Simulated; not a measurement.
# Fermi surface of CaBi3 in space group Pm-3m

The calculation's input:

```yaml
crystal:
  lattice:
    - [4.97205906, 0.0, 0.0]
    - [0.0, 4.97205906, 0.0]
    - [0.0, 0.0, 4.97205906]
  atoms:
    - { symbol: Ca, position: [0.5, 0.5, 0.5] }
    - { symbol: Bi, position: [0.5, 0.0, 0.0] }
    - { symbol: Bi, position: [0.0, 0.5, 0.0] }
    - { symbol: Bi, position: [0.0, 0.0, 0.5] }
basis:
  ecutwfc: 420
kpoints:
  mp_grid: { grid: [8, 8, 8] }
hamiltonian:
  xc: pbesol
scf:
  occupations: { method: gaussian, width: 0.05 }
output:
  forces: true
  eigenvalues: true
  eigenstates:
    nscf_kmesh: { grid: [24, 24, 24] }
    top_band: c6
    de_dk: true
    localisation: true
  stress: true
checkpoint:
  write: ck
  compress: false
  write_wavefunctions: false
  write_every: 100000
```

Command:

```sh
dft run input.yaml --threads 1 --pin off --max-ram 3072MiB --backend cpu --events-out ev --progress --plain --runs-dir out
```

Theory: DFT PBEsol, scalar-relativistic, plane waves, PAW; levels and slopes on a dense k mesh at the converged density. No spin polarisation. k mesh for the levels: 24×24×24. Unrelaxed database geometry. The cell comes from a database of computed structures, not from a measurement.

### 1. The sheets

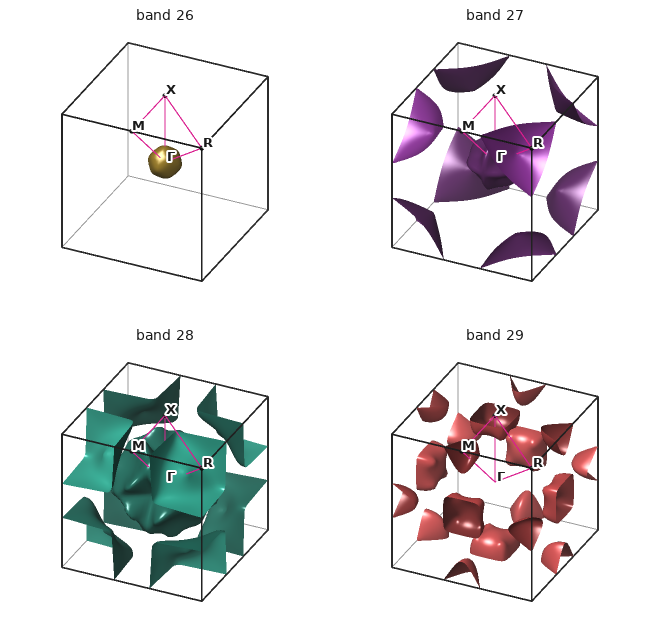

Fermi surface of this crystal. Each panel holds one band. The brighter face of a sheet looks towards empty states.

Question: What does each sheet look like, and where are the electron and hole pockets?

Answer: Four bands cross the Fermi level; this is a three-dimensional metal.

Band 26: one hole pocket centred at Γ (0.53 % of the zone).
Band 27: one hole pocket centred at R (14 % of the zone) and one hole pocket centred at Γ (1.7 % of the zone).
Band 28: one hole pocket centred at R (29 % of the zone) and one hole pocket centred at Γ (12 % of the zone).
Band 29: three electron pockets centred at X (each 1.4 % of the zone) and three electron pockets centred at M (each 1.1 % of the zone).
A pocket cut by a face of the zone is counted once with the part on the opposite face.

Question: What does the calculation give for N(E_F) and the Drude plasma frequency?

Answer: The density of states at the Fermi level is 1.7 states/eV per primitive cell. The intraband plasma frequency is 6.4 eV in all directions.

### 2. Weight on the atoms

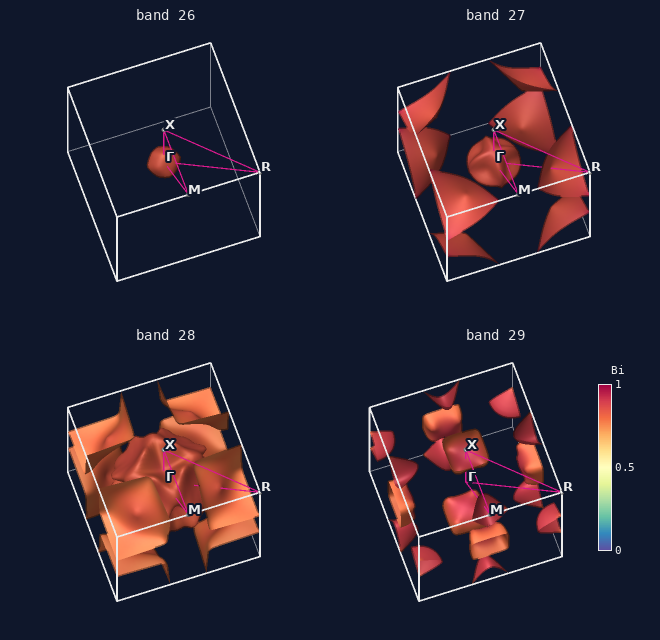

Fermi surface of this crystal, coloured by the weight of the states on Bi (Voronoi cells).

Question: How much Bi character do the sheets have, and what else?

Answer: Band 26: Bi (83 %) and Ca (17 %). Band 27: Bi (85 %) and Ca (15 %). Band 28: Bi (81 %) and Ca (19 %). Band 29: Bi (85 %) and Ca (15 %).

### 3. Quantum oscillations

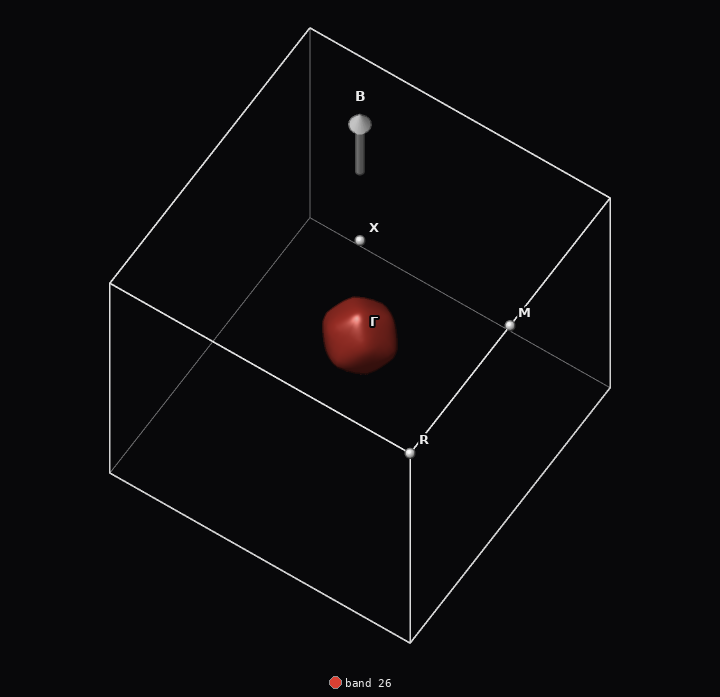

A band of this crystal with a closed pocket at the Fermi level (other bands may have more); the arrow B points along ⟨100⟩. One band is drawn. The brighter face of a sheet looks towards empty states. Conventional cell: a = 4.97 Å, b = 4.97 Å, c = 4.97 Å, α = 90.00°, β = 90.00°, γ = 90.00°.

Question: Estimate the largest cross-section normal to ⟨100⟩, and the quantum-oscillation frequency for a field along ⟨100⟩, of the pocket of band 26 at Γ.

Answer: The hole pocket of band 26 at Γ: about 0.060 Å⁻², so F = ħA/2πe ≈ 0.63 kT; it holds 0.011 holes per cell.

### 4. Cuts and bands

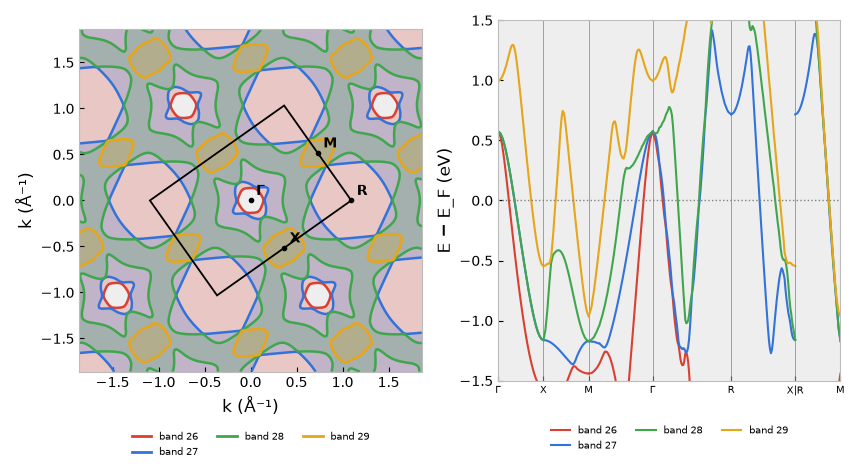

This crystal: cut through the Fermi surface in the plane through Γ, R and M, filled states shaded, and the bands that cross the Fermi level.

Question: For each band, read its level at the labelled points (eV from the Fermi level).

Answer:
```tsv
band	Γ	R	M	X
band 26	+0.57	below	−1.44	below
band 27	+0.57	+0.72	−1.17	−1.16
band 28	+0.57	above	−1.17	−1.16
band 29	+1.00	above	−0.96	−0.55
```

Negative values are filled states; "above" and "below" lie outside the plotted window.

### 5. Speeds

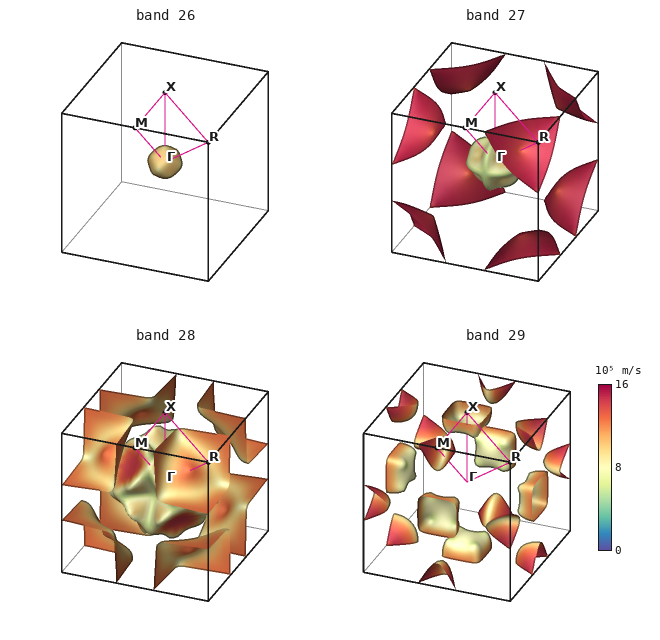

Fermi surface of this crystal, coloured by the Fermi speed.

Question: Give the range and mean of the Fermi speed for each band.

Answer: Band 26: 8.7 to 10 × 10⁵ m/s over most of the sheet, 9.8 × 10⁵ m/s on average over states. Band 27: 5.8 to 15 × 10⁵ m/s over most of the sheet, 12 × 10⁵ m/s on average over states. Band 28: 6.3 to 14 × 10⁵ m/s over most of the sheet, 9.9 × 10⁵ m/s on average over states. Band 29: 7.1 to 14 × 10⁵ m/s over most of the sheet, 10 × 10⁵ m/s on average over states.

Spin-orbit coupling is left out; with Bi it can split, shift or remove sheets. Necks and pockets thinner than about two mesh steps aren't resolved, so separate pockets may in truth be joined.

Cost: 96 s on 1 thread of Arm Neoverse V2, with other jobs on the host, peak memory 1 GiB.
